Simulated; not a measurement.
**TaH+ (doublet): PBE, r2SCAN, PBE0, B3LYP, wB97M-V, B2PLYP, RPA-PBE over vertical gaps between states, def2-TZVPP**

How well do these functionals follow the top wave-function level for TaH+ (doublet) over vertical gaps between states?

Method: def2-TZVPP, all electrons in the functionals, frozen cores in the correlation of double hybrids and RPA; program: unnamed code, Gaussian basis.

To be run: PBE, r2SCAN, PBE0, B3LYP, wB97M-V, B2PLYP, RPA-PBE, at charge 1, doublet; charge 1, quartet.

13 further runs of the same task are left out: 3 for a known fault of the program, 6 that didn't finish, 4 set aside as unsound or not needed. Runs told in other sessions of the task aren't counted.

### 1 What is computed

The geometry is a PBE0/def2-TZVP stationary point (not a proven minimum). No spin-orbit coupling is included. Elements past krypton take def2 core potentials.

2 atoms, charge 1, spin multiplicity 2.

Atoms are counted from 1 here; the program's logs count them from 0.

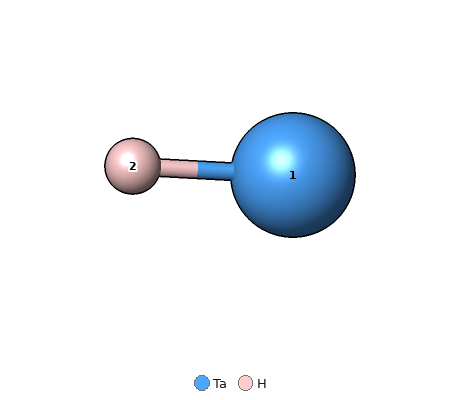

The geometry (tantalum blue, hydrogen pink); atoms are numbered from 1 in the order of the file.

No dispersion term is added; wB97M-V holds VV10 nonlocal correlation. B3LYP takes the VWN-RPA correlation.

The geometry shown and the zero of energy belong to the point charge 1, doublet. The yardstick, UCCSD(T), and other wave-function levels (R restricted, U unrestricted, valence and pair active spaces) come from earlier runs.

### 2 PBE, charge 1, doublet

Input file in.yaml:

```yaml
crystal:
  periodic: [false, false, false]
  atoms:
    - {symbol: Ta, position_ang: [0.000000, 0.000000, 0.000000]}
    - {symbol: H, position_ang: [0.000000, 0.000000, 1.722200]}
basis:
  gaussian: {orbitals: def2-TZVPP}
total_charge: 1
magnetization: {spin_polarized: true, initial_magnetization: 1}
hamiltonian: {xc: {name: PBE}}
output: {orbitals: {seedname: orbitals}}
```

Run with:

```sh
$ dft run in.yaml --threads 1 --pin off --events-out ev --progress --plain --max-ram 2393MiB
```

What it wrote:

```text
Functional definition: PBE
  name "PBE"
  cite "Perdew, Burke & Ernzerhof, Phys. Rev. Lett. 77, 3865 (1996) doi:10.1103/PhysRevLett.77.3865"
  parent pbe
  parameter kappa = 0.804
  parameter beta = 0.06672455060314922
  exchange = pbe_x(kappa = kappa, mu = beta*pi^2/3)
  correlation = pbe_c(beta = beta)
396 factors; their error is unknown
mean field evaluation 1: about -1549.6116 eV, gradient 2.6e1 eV
mean field evaluation 2: about -1540.6311 eV, gradient 4.1e1 eV
mean field evaluation 4: about -1554.7882 eV, gradient 1.1e1 eV
mean field evaluation 8: about -1555.8748 eV, gradient 1.4e-1 eV
mean field evaluation 16: about -1555.8667 eV, gradient 1.3e-4 eV
mean field evaluation 32: about -1555.9365 eV, gradient 5.7e-2 eV
mean field evaluation 64: about -1555.8667 eV, gradient 3.2e-6 eV
mean field evaluation 96: about -1555.8667 eV, gradient 5.5e-5 eV
mean field evaluation 128: about -1555.1510 eV, gradient 1.0e-1 eV
mean field evaluation 160: about -1555.6521 eV, gradient 5.4e-1 eV
mean field evaluation 192: about -1555.4559 eV, gradient 4.7e-1 eV
mean field evaluation 224: about -1555.8673 eV, gradient 3.2e-2 eV
mean field evaluation 256: about -1555.4770 eV, gradient 1.1e0 eV
mean field -1555.93663618 eV, -57.1796167280 hartree, gradient 1.3e-5 eV, S^2 1.700118; 21 other end points of the search recorded, 0 dependent functions left out
reference -1555.93667119 eV, -57.1796180144 hartree; 7, 6 occupied and 63, 64 virtual orbitals, 396 factors
Total energy: -1555.93667119 eV, -57.1796180144 hartree
```

It took 31 s on 1 thread of Arm Neoverse V1, shared host.

From the report: ⟨S²⟩ of the determinant 1.700 (pure doublet: 0.75). The determinant of PBE (⟨S²⟩ 1.70) is far from a pure spin state, so its energy mixes those of several spin states; that is harmless only where they are near-degenerate.

### 3 PBE, charge 1, quartet

in.yaml, as its differences from that of step 2:

```diff
@@ -8,3 +8,3 @@
 total_charge: 1
-magnetization: {spin_polarized: true, initial_magnetization: 1}
+magnetization: {spin_polarized: true, initial_magnetization: 3}
 hamiltonian: {xc: {name: PBE}}
```

The command is unchanged.

What it wrote, cut to the lines that bear on the results:

```text
Functional definition: PBE
  name "PBE"
  cite "Perdew, Burke & Ernzerhof, Phys. Rev. Lett. 77, 3865 (1996) doi:10.1103/PhysRevLett.77.3865"
  parent pbe
[...]
396 factors; their error is unknown
[...]
mean field -1556.33042626 eV, -57.1940882466 hartree, gradient 3.9e-6 eV, S^2 3.756120; 12 other end points of the search recorded, 0 dependent functions left out
reference -1556.33046528 eV, -57.1940896804 hartree; 8, 5 occupied and 62, 65 virtual orbitals, 396 factors
Total energy: -1556.33046528 eV, -57.1940896804 hartree
```

Run time: 21 s. Hardware: 1 thread of Arm Neoverse V1, shared host.

From the report: ⟨S²⟩ of the determinant 3.756 (pure quartet: 3.75).

From charge 1, doublet: -0.394 eV.

### 4 r2SCAN, charge 1, doublet

Input file in.yaml:

```yaml
crystal:
  periodic: [false, false, false]
  atoms:
    - {symbol: Ta, position_ang: [0.000000, 0.000000, 0.000000]}
    - {symbol: H, position_ang: [0.000000, 0.000000, 1.722200]}
basis:
  gaussian: {orbitals: def2-TZVPP}
total_charge: 1
magnetization: {spin_polarized: true, initial_magnetization: 1}
hamiltonian: {xc: {name: r2SCAN}}
```

Same command.

What it wrote, cut to the lines that bear on the results:

```text
Functional definition: r2SCAN
  name "r2SCAN"
  cite "Furness, Kaplan, Ning, Perdew & Sun, J. Phys. Chem. Lett. 11, 8208 (2020) doi:10.1021/acs.jpclett.0c02405"
  cite "Furness, Kaplan, Ning, Perdew & Sun, J. Phys. Chem. Lett. 11, 9248 (2020) doi:10.1021/acs.jpclett.0c03077"
  parent r2scan
[...]
396 factors; their error is unknown
[...]
mean field -1556.16134421 eV, -57.1878745955 hartree, gradient 1.7e-5 eV, S^2 1.730349; 32 other end points of the search recorded, 0 dependent functions left out
reference -1556.16135740 eV, -57.1878750805 hartree; 7, 6 occupied and 63, 64 virtual orbitals, 396 factors
Total energy: -1556.16135740 eV, -57.1878750805 hartree
```

Wall time 86 s (1 thread of Arm Neoverse V1, shared host).

From the report: ⟨S²⟩ of the determinant 1.730 (pure doublet: 0.75). The determinant of r2SCAN (⟨S²⟩ 1.73) is far from a pure spin state, so its energy mixes those of several spin states; that is harmless only where they are near-degenerate.

### 5 r2SCAN, charge 1, quartet

in.yaml, as its differences from that of step 4:

```diff
@@ -8,3 +8,4 @@
 total_charge: 1
-magnetization: {spin_polarized: true, initial_magnetization: 1}
+magnetization: {spin_polarized: true, initial_magnetization: 3}
 hamiltonian: {xc: {name: r2SCAN}}
+output: {forces: true}
```

Launched as before.

What it wrote, cut to the lines that bear on the results:

```text
Functional definition: r2SCAN
  name "r2SCAN"
  cite "Furness, Kaplan, Ning, Perdew & Sun, J. Phys. Chem. Lett. 11, 8208 (2020) doi:10.1021/acs.jpclett.0c02405"
  cite "Furness, Kaplan, Ning, Perdew & Sun, J. Phys. Chem. Lett. 11, 9248 (2020) doi:10.1021/acs.jpclett.0c03077"
  parent r2scan
[...]
396 factors; their error is unknown
[...]
mean field -1556.64904336 eV, -57.2057972090 hartree, gradient 1.5e-5 eV, S^2 3.761220; 15 other end points of the search recorded, 0 dependent functions left out
[...]
reference -1556.64905700 eV, -57.2057977101 hartree; 8, 5 occupied and 62, 65 virtual orbitals, 396 factors
Total energy: -1556.64905700 eV, -57.2057977101 hartree
Atom 0 at     0.000000     0.000000     0.000000 Å, force     0.000000    -0.000005    -0.168359 eV/Å
Atom 1 at     0.000000     0.000000     1.722200 Å, force    -0.000000     0.000005     0.168359 eV/Å
Dipole moment:     0.000000     0.000008    -0.400031 e Å
```

Run time: 50 s. Hardware: 1 thread of Arm Neoverse V1, shared host.

From the report: ⟨S²⟩ of the determinant 3.761 (pure quartet: 3.75).

From charge 1, doublet: -0.488 eV.

### 6 PBE0, charge 1, doublet

in.yaml, as its differences from that of step 5:

```diff
@@ -8,4 +8,4 @@
 total_charge: 1
-magnetization: {spin_polarized: true, initial_magnetization: 3}
-hamiltonian: {xc: {name: r2SCAN}}
-output: {forces: true}
+magnetization: {spin_polarized: true, initial_magnetization: 1}
+hamiltonian: {xc: {name: PBE0}}
+output: {orbitals: {seedname: orbitals}}
```

The command is unchanged.

What it wrote, cut to the lines that bear on the results:

```text
Functional definition: PBE0
  name "PBE0"
  cite "Adamo & Barone, J. Chem. Phys. 110, 6158 (1999) doi:10.1063/1.478522"
  cite "Perdew, Burke & Ernzerhof, Phys. Rev. Lett. 77, 3865 (1996) doi:10.1103/PhysRevLett.77.3865"
  parent pbe
[...]
467 factors; their error is unknown
[...]
mean field -1555.01824930 eV, -57.1458666327 hartree, gradient 1.3e-5 eV, S^2 1.717538; 15 other end points of the search recorded, 0 dependent functions left out
reference -1555.01827540 eV, -57.1458675916 hartree; 7, 6 occupied and 63, 64 virtual orbitals, 467 factors
Total energy: -1555.01827540 eV, -57.1458675916 hartree
```

It took 27 s on 1 thread of Arm Neoverse V1, shared host.

From the report: ⟨S²⟩ of the determinant 1.718 (pure doublet: 0.75). The determinant of PBE0 (⟨S²⟩ 1.72) is far from a pure spin state, so its energy mixes those of several spin states; that is harmless only where they are near-degenerate.

### 7 PBE0, charge 1, quartet

in.yaml, as its differences from that of step 6:

```diff
@@ -8,4 +8,4 @@
 total_charge: 1
-magnetization: {spin_polarized: true, initial_magnetization: 1}
+magnetization: {spin_polarized: true, initial_magnetization: 3}
 hamiltonian: {xc: {name: PBE0}}
-output: {orbitals: {seedname: orbitals}}
+output: {forces: true, orbitals: {seedname: orbitals}}
```

Same command.

What it wrote, cut to the lines that bear on the results:

```text
Functional definition: PBE0
  name "PBE0"
  cite "Adamo & Barone, J. Chem. Phys. 110, 6158 (1999) doi:10.1063/1.478522"
  cite "Perdew, Burke & Ernzerhof, Phys. Rev. Lett. 77, 3865 (1996) doi:10.1103/PhysRevLett.77.3865"
  parent pbe
[...]
467 factors; their error is unknown
[...]
mean field -1555.47656303 eV, -57.1627093514 hartree, gradient 1.3e-5 eV, S^2 3.758878; 9 other end points of the search recorded, 0 dependent functions left out
[...]
reference -1555.47659238 eV, -57.1627104300 hartree; 8, 5 occupied and 62, 65 virtual orbitals, 467 factors
Total energy: -1555.47659238 eV, -57.1627104300 hartree
Atom 0 at     0.000000     0.000000     0.000000 Å, force     0.000000     0.000000    -0.157541 eV/Å
Atom 1 at     0.000000     0.000000     1.722200 Å, force    -0.000000    -0.000000     0.157541 eV/Å
Dipole moment:    -0.000000    -0.000000    -0.405158 e Å
```

Run time: 11 s. Hardware: 1 thread of Arm Neoverse V1, shared host.

From the report: ⟨S²⟩ of the determinant 3.759 (pure quartet: 3.75).

From charge 1, doublet: -0.458 eV.

### 8 B3LYP, charge 1, doublet

Input file in.yaml:

```yaml
crystal:
  periodic: [false, false, false]
  atoms:
    - {symbol: Ta, position_ang: [0.000000, 0.000000, 0.000000]}
    - {symbol: H, position_ang: [0.000000, 0.000000, 1.722200]}
basis:
  gaussian: {orbitals: def2-TZVPP}
total_charge: 1
magnetization: {spin_polarized: true, initial_magnetization: 1}
hamiltonian: {xc: {name: B3LYP}}
```

Launched as before.

What it wrote, cut to the lines that bear on the results:

```text
Functional definition: B3LYP
  name "B3LYP"
  cite "Stephens, Devlin, Chabalowski & Frisch, J. Phys. Chem. 98, 11623 (1994) doi:10.1021/j100096a001"
  cite "Becke, Phys. Rev. A 38, 3098 (1988) doi:10.1103/PhysRevA.38.3098"
  cite "Lee, Yang & Parr, Phys. Rev. B 37, 785 (1988) doi:10.1103/PhysRevB.37.785"
  cite "Vosko, Wilk & Nusair, Can. J. Phys. 58, 1200 (1980) doi:10.1139/p80-159"
[...]
433 factors; their error is unknown
[...]
mean field -1556.06115255 eV, -57.1841926202 hartree, gradient 1.1e-5 eV, S^2 1.690520; 18 other end points of the search recorded, 0 dependent functions left out
reference -1556.06133405 eV, -57.1841992901 hartree; 7, 6 occupied and 63, 64 virtual orbitals, 433 factors
Total energy: -1556.06133405 eV, -57.1841992901 hartree
```

It took 26 s on 1 thread of Arm Neoverse V1, shared host.

From the report: ⟨S²⟩ of the determinant 1.691 (pure doublet: 0.75). The determinant of B3LYP (⟨S²⟩ 1.69) is far from a pure spin state, so its energy mixes those of several spin states; that is harmless only where they are near-degenerate.

### 9 B3LYP, charge 1, quartet

in.yaml, as its differences from that of step 8:

```diff
@@ -8,3 +8,3 @@
 total_charge: 1
-magnetization: {spin_polarized: true, initial_magnetization: 1}
+magnetization: {spin_polarized: true, initial_magnetization: 3}
 hamiltonian: {xc: {name: B3LYP}}
```

Launched as before.

What it wrote, cut to the lines that bear on the results:

```text
Functional definition: B3LYP
  name "B3LYP"
  cite "Stephens, Devlin, Chabalowski & Frisch, J. Phys. Chem. 98, 11623 (1994) doi:10.1021/j100096a001"
  cite "Becke, Phys. Rev. A 38, 3098 (1988) doi:10.1103/PhysRevA.38.3098"
  cite "Lee, Yang & Parr, Phys. Rev. B 37, 785 (1988) doi:10.1103/PhysRevB.37.785"
  cite "Vosko, Wilk & Nusair, Can. J. Phys. 58, 1200 (1980) doi:10.1139/p80-159"
[...]
433 factors; their error is unknown
[...]
mean field -1556.39651930 eV, -57.1965171207 hartree, gradient 9.2e-6 eV, S^2 3.755210; 12 other end points of the search recorded, 0 dependent functions left out
reference -1556.39670253 eV, -57.1965238543 hartree; 8, 5 occupied and 62, 65 virtual orbitals, 433 factors
Total energy: -1556.39670253 eV, -57.1965238543 hartree
```

Wall time 16 s (1 thread of Arm Neoverse V1, shared host).

From the report: ⟨S²⟩ of the determinant 3.755 (pure quartet: 3.75).

From charge 1, doublet: -0.335 eV.

(Continued in part 2 of 2.)
